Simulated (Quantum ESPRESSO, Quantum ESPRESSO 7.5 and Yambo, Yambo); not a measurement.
**CdS (Greenockite): Bethe-Salpeter spectra with Yambo**

Wanted: excitons and ε₂ of CdS (Greenockite), with cost.

Calculated with Quantum ESPRESSO 7.5 and Yambo 5.3.0; PBE and many-body steps on it, plane waves.

## Step 1: Set-up

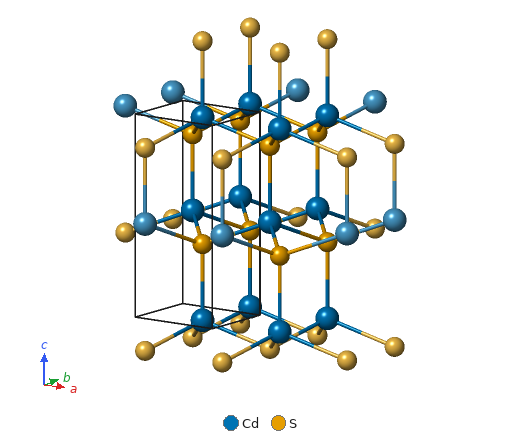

The cell as given, slightly off an axis (cadmium blue, sulfur orange). 2×2×1 cells are drawn. Some periodic images of atoms are drawn too.

As a file:

```cif
data_structure
_symmetry_space_group_name_H-M 'P6_3mc'
_symmetry_Int_Tables_number 186
_cell_length_a 4.1370
_cell_length_b 4.1370
_cell_length_c 6.7144
_cell_angle_alpha 90.000
_cell_angle_beta 90.000
_cell_angle_gamma 120.000
_cell_volume 99.52
loop_
_atom_site_label
_atom_site_type_symbol
_atom_site_symmetry_multiplicity
_atom_site_Wyckoff_symbol
_atom_site_fract_x
_atom_site_fract_y
_atom_site_fract_z
_atom_site_occupancy
Cd1 Cd 2 b 0.66667 0.33333 0.00000 1
S1 S 2 b 0.66667 0.33333 0.37500 1
```

The cell and positions come from the Crystallography Open Database and are kept as given unless a step says otherwise.

## Step 2: Empty states on the mesh, 3×3×2 mesh, 172 bands

This step: Quantum ESPRESSO 7.5; DFT, PBE, plane waves, norm-conserving pseudopotentials.

The sums over transitions need many empty states on a uniform mesh; this step solves for them.

pw.in

```
&control
  calculation = 'nscf'
  prefix = 'x'
  outdir = 'o'
  pseudo_dir = 'pseudo'
/
&system
  ibrav = 0
  nat = 4
  ntyp = 2
  ecutwfc = 94.0
  nbnd = 172
  force_symmorphic = .true.
/
&electrons
  conv_thr = 1e-9
  electron_maxstep = 80
  diago_full_acc = .true.
  diago_thr_init = 5e-6
/
ATOMIC_SPECIES
  Cd 112.41 Cd.upf
  S 32.06 S.upf
CELL_PARAMETERS angstrom
  4.1370000000 -0.0000000000 0.0000000000
  -2.0685000000 3.5827470955 0.0000000000
  0.0000000000 0.0000000000 6.7144000000
ATOMIC_POSITIONS crystal
  Cd 0.6666666667 0.3333333333 0.0000000000
  Cd 0.3333333333 0.6666666667 0.5000000000
  S 0.6666666667 0.3333333333 0.3750000000
  S 0.3333333333 0.6666666667 0.8750000000
K_POINTS automatic
  3 3 2 0 0 0
```

Launch:

```
OMP_NUM_THREADS=1 mpirun -n 8 pw.x -nk 4 -in pw.in > pw.out
```

What it wrote:

```text
Program PWSCF v.7.5 starts

     This program is part of the open-source Quantum ESPRESSO suite
     for quantum simulation of materials; please cite
         "P. Giannozzi et al., J. Phys.:Condens. Matter 21 395502 (2009);
         "P. Giannozzi et al., J. Phys.:Condens. Matter 29 465901 (2017);
         "P. Giannozzi et al., J. Chem. Phys. 152 154105 (2020);
     in publications or presentations arising from this work. More details at

     Atomic positions and unit cell read from directory:
     o/x.save/

     Message from routine setup:
[...]
37.7996  38.8198  39.0810  39.4437  40.3761  40.3774  40.5961  40.7104
     [... 10 further rows ...]
    71.2063  71.5376  71.7543  72.0912  72.5545  73.3488  73.4044  73.5601
    73.7562  74.3713  74.3817  74.9500

          k = 0.0000 0.3849-0.3081 ( 10356 PWs)   bands (ev):

     [... further k-points ...]

     highest occupied, lowest unoccupied level (ev):     6.9368    8.1553

     XML data file, pseudopotentials, collected wavefunctions

=------------------------------------------------------------------------------=
   JOB DONE.
=------------------------------------------------------------------------------=
```

Run time: 28 s. Hardware: 8 MPI ranks of Arm Neoverse V2, shared host; peak memory 1 GiB; 3.5 min of CPU time.

Numbers from this step:

```yaml
gap: 1.219 eV
k_of_the_valence_top: 0, 0, 0
k_of_the_conduction_bottom: 0, 0, 0
least_direct_gap: 1.219 eV
k_points_computed: 6
lowest_point_of_the_top_converged_band_above_the_valence_top: 67.8380 eV
```

On this mesh the gap is 1.219 eV.

The density comes from a self-consistent run that is not shown.

## Step 3: Conversion and set-up

This step: Yambo 5.3.0; conversion and set-up on PBE, plane waves, norm-conserving pseudopotentials.

The states are converted to the many-body program's format and the q mesh is built.

Launch:

```
(cd o/x.save; p2y > p2y.log; mv SAVE ../..); yambo > setup.log
```

What it wrote:

```text
 Yambo, version 5.3.0

 [02] CORE Variables Setup
 =========================

  [02.01] Unit cells
  ==================

  Cell kind             :  HCP
  Atoms in the cell     :  Cd  S
  number of Cd atoms    :  2
  number of S  atoms    :  2

  List of atomic masses
  Mass of Cd    :  112.4100
  Mass of S     :  32.06000

  List of atomic coordinates    : [cc]
  Cd1       :  3.908898  2.256804  0.000000  order 1
  Cd2       : -0.39089E-09   4.5136       6.3442      order 2
  S1       :  3.908898  2.256804  4.758141  order 3
[...]
IBZ Q-points                                      :   6
 BZ  Q-points                                      :  18

 K/Q-points units:
 rlu = crystal or reduced units; cc = cartesian coordinates; iku = interal k-units

 Q [1]          [rlu]:  0.000000  0.000000  0.000000
 Q [2]          [rlu]:  0.000000  0.000000 -0.500000
 Q [3]          [rlu]:  0.12044E-16  0.33333       0.0000
 Q [4]          [rlu]:  0.12044E-16  0.33333     -0.50000
 Q [5]          [rlu]:  0.333333  0.333333  0.000000
 Q [6]          [rlu]:  0.333333  0.333333 -0.500000

  [03.01] X indexes
  =================

   [03.01.01] Sigma indexes
   ========================

 [06] Game Over & Game summary
```

## Step 4: Screening and self-energy, 3×3×2 mesh, 172 bands, screening to 129.3 eV

Now the one-shot GW correction: screening in the RPA, then the self-energy of the levels asked for.

This step: G0W0 on PBE, plane waves, norm-conserving pseudopotentials.

gw1.in

```
HF_and_locXC
gw0
dyson
ppa
em1d
rim_cut
RandQpts= 1000000
RandGvec= 1 RL
EXXRLvcs= 94 Ry
VXCRLvcs= 376 Ry
Chimod= "HARTREE"
% BndsRnXp
 1 | 172 |
%
NGsBlkXp= 9.5 Ry
% LongDrXp
 1 | 1 | 1 |
%
% GbndRnge
 1 | 172 |
%
DysSolver= "n"
ExtendOut
PPAPntXp= 27.21138 eV
% QPkrange
 1 | 1 | 25 | 28 |
%
```

Launch:

```
OMP_NUM_THREADS=1 mpirun -n 8 yambo -F gw1.in -J gw1 -C gw1 > gw1.log
```

What it wrote:

```text
 Yambo, version 5.3.0

 [02] CORE Variables Setup
 =========================

  [... cell, symmetries and grids as in the set-up ...]

  [02.05] Energies & Occupations
  ==============================

  [X] === General ===
  [X] Electronic Temperature                        :  0.000000  0.000000 [eV K]
  [X] Bosonic    Temperature                        :  0.000000  0.000000 [eV K]
  [X] Finite Temperature mode                       : no
  [X] El. density                                   :  0.52251E+24 [cm-3]
[...]
Sx RL components                                 :  10299

   QP @ state[ 1 ] K range                          :  1  1
   QP @ state[ 1 ] b range                          :  25  28
   GF energies kind                                 : Perdew, Burke & Ernzerhof(X)+Perdew, Burke & Ernzerhof(C)
   GF WF`s kind                                     : Perdew, Burke & Ernzerhof(X)+Perdew, Burke & Ernzerhof(C)
   Xs energies kind                                 : Perdew, Burke & Ernzerhof(X)+Perdew, Burke & Ernzerhof(C)
   Xs WF`s kind                                     : Perdew, Burke & Ernzerhof(X)+Perdew, Burke & Ernzerhof(C)

 [11] Game Over & Game summary
```

Numbers from this step:

```
G0W0 gap on the points computed              : 2.119 eV
starting gap on the mesh                     : 1.219 eV
k of the valence top                         : 0, 0, 0
k of the conduction bottom                   : 0, 0, 0
least direct G0W0 gap on the computed points : 2.119 eV
```

The gap on the mesh goes from 1.22 eV to 2.12 eV, a correction of +0.90 eV.

The gap opens by 0.900 eV; the next steps shift the empty bands rigidly by 0.900 eV. The exciton steps add spin-orbit coupling, which this shift does not hold.

## Step 5: Empty states on the mesh, 3×3×2 mesh, 98 bands

This step: Quantum ESPRESSO 7.5; DFT, PBE with spin-orbit coupling, plane waves, norm-conserving pseudopotentials.

pw.in, as its differences from that of step 2:

```diff
@@ -11,4 +11,6 @@
   ecutwfc = 94.0
-  nbnd = 172
+  nbnd = 98
   force_symmorphic = .true.
+  noncolin = .true.
+  lspinorb = .true.
 /
```

Launch:

```
OMP_NUM_THREADS=1 mpirun -n 8 pw.x -nk 4 -in pw.in > pw.out
```

What it wrote:

```text
[banner, memory and clock lines left out]
Program PWSCF v.7.5 starts

     Atomic positions and unit cell read from directory:
     o/x.save/

     Message from routine setup:
     using ibrav=0 with symmetry is DISCOURAGED, use correct ibrav instead

     bravais-lattice index     =            0
     lattice parameter (alat)  =       7.8178  a.u.
     unit-cell volume          =     671.5920 (a.u.)^3
     number of atoms/cell      =            4
     number of atomic types    =            2
     number of electrons       =        52.00
[...]
25.8966  25.8970

          k = 0.0000 0.0000-0.3081 ( 10360 PWs)   bands (ev):

[...]
27.6071  27.6075

          k = 0.0000 0.3849 0.0000 ( 10331 PWs)   bands (ev):

[...]
21.2860  21.3339  21.4011  21.4486  22.3782  22.5164  22.9363  23.0232
    23.5718  23.5788  23.7079  23.7115  24.3353  24.3490  24.5629  24.5945
    24.7311  24.7403

          k = 0.0000 0.3849-0.3081 ( 10356 PWs)   bands (ev):

     [... further k-points ...]

     highest occupied, lowest unoccupied level (ev):     6.9584    8.1616

     XML data file, pseudopotentials, collected wavefunctions
```

Elapsed: 27 s, on 8 MPI ranks; peak memory 1.2 GiB; 3.1 min of CPU time.

This step gave:

```yaml
gap: 1.203 eV
k_of_the_valence_top: 0, 0, 0
k_of_the_conduction_bottom: 0, 0, 0
least_direct_gap: 1.203 eV
k_points_computed: 6
lowest_point_of_the_top_converged_band_above_the_valence_top: 17.78 eV
```

On this mesh the gap is 1.203 eV.

The density comes from a self-consistent run that is not shown, made with spin-orbit coupling and fully relativistic files.

## Step 6: Conversion and set-up

This step: Yambo 5.3.0; conversion and set-up on PBE with spin-orbit coupling, plane waves, norm-conserving pseudopotentials.

Launch:

```
(cd o/x.save; p2y > p2y.log; mv SAVE ../..); yambo > setup.log
```

What it wrote:

```text
 Yambo, version 5.3.0

 [02] CORE Variables Setup
 =========================

  [02.01] Unit cells
  ==================

  Cell kind             :  HCP
  Atoms in the cell     :  Cd  S
  number of Cd atoms    :  2
  number of S  atoms    :  2

  List of atomic masses
  Mass of Cd    :  112.4100
  Mass of S     :  32.06000

  List of atomic coordinates    : [cc]
  Cd1       :  3.908898  2.256804  0.000000  order 1
  Cd2       : -0.39089E-09   4.5136       6.3442      order 2
  S1       :  3.908898  2.256804  4.758141  order 3
[...]
IBZ Q-points                                      :   6
 BZ  Q-points                                      :  18

 K/Q-points units:
 rlu = crystal or reduced units; cc = cartesian coordinates; iku = interal k-units

 Q [1]          [rlu]:  0.000000  0.000000  0.000000
 Q [2]          [rlu]:  0.000000  0.000000 -0.500000
 Q [3]          [rlu]:  0.12044E-16  0.33333       0.0000
 Q [4]          [rlu]:  0.12044E-16  0.33333     -0.50000
 Q [5]          [rlu]:  0.333333  0.333333  0.000000
 Q [6]          [rlu]:  0.333333  0.333333 -0.500000

  [03.01] X indexes
  =================

   [03.01.01] Sigma indexes
   ========================

 [06] Game Over & Game summary
```

(Continued in part 2 of 3.)

[Paths, hosts, dates, memory and timing lines, banners, echoed tables and standing remarks are left out of the program output.]

[Logs are printed without paths, hosts, clocks, repeated set-up lines and the standing remarks that a program may print on its own settings, such as how far it seeks lower states.]

[Runs of the session that timed out or met a known fault of the program may be left out.]

[Hosts, paths, dates, database ids (printed as entryN), source tags and the programs' standing remarks are cut or masked in the printed files.]
